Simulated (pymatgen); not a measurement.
# CrCuSe₂: X-ray and neutron lines compared

CrCuSe₂ in the trigonal space group R3m, with a = 3.676 Å and c = 19.370 Å. Both patterns were computed from this one structure by kinematic theory, for X-rays of 1.2398 Å and neutrons of 1.594 Å (nuclear scattering alone). The axis d doesn’t depend on the wavelength, so lines of the same planes stand at the same place.

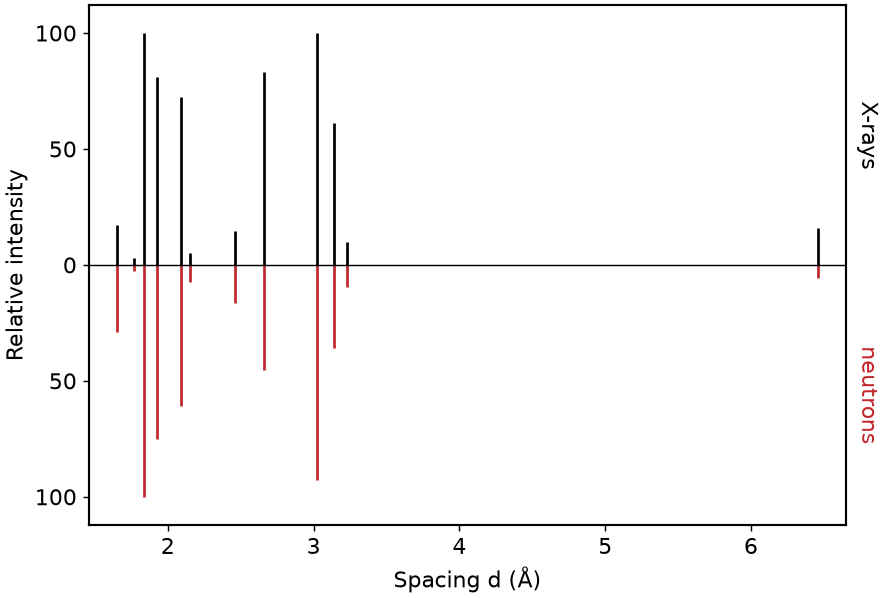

(110), at d = 1.838 Å, is the strongest line with both in the range shown. (104) goes from 83 % with X-rays to 45 % with neutrons. X-rays scatter from electrons, so Se with 34 of them outweighs Cr with 24, and the atoms' scattering falls off towards small d. Neutrons scatter from nuclei, without such a fall-off, and with scattering lengths that have nothing to do with the number of electrons: 8.0 fm for Se, 7.7 fm for Cu and 3.6 fm for Cr. The X-ray pattern was computed with the atoms at rest, the neutron pattern with B factors of 0.8 to 1.1 Å². Both patterns are scaled to their strongest line in the range shown; lines under about 1 % are missing.

Run times and hardware (pymatgen, CrCuSe2), all on 1 thread of Arm Neoverse V2, shared host:

| run | wall time |
| --- | --- |
| X-ray powder pattern | 1.4 s |
| neutron powder pattern | 1.3 s |
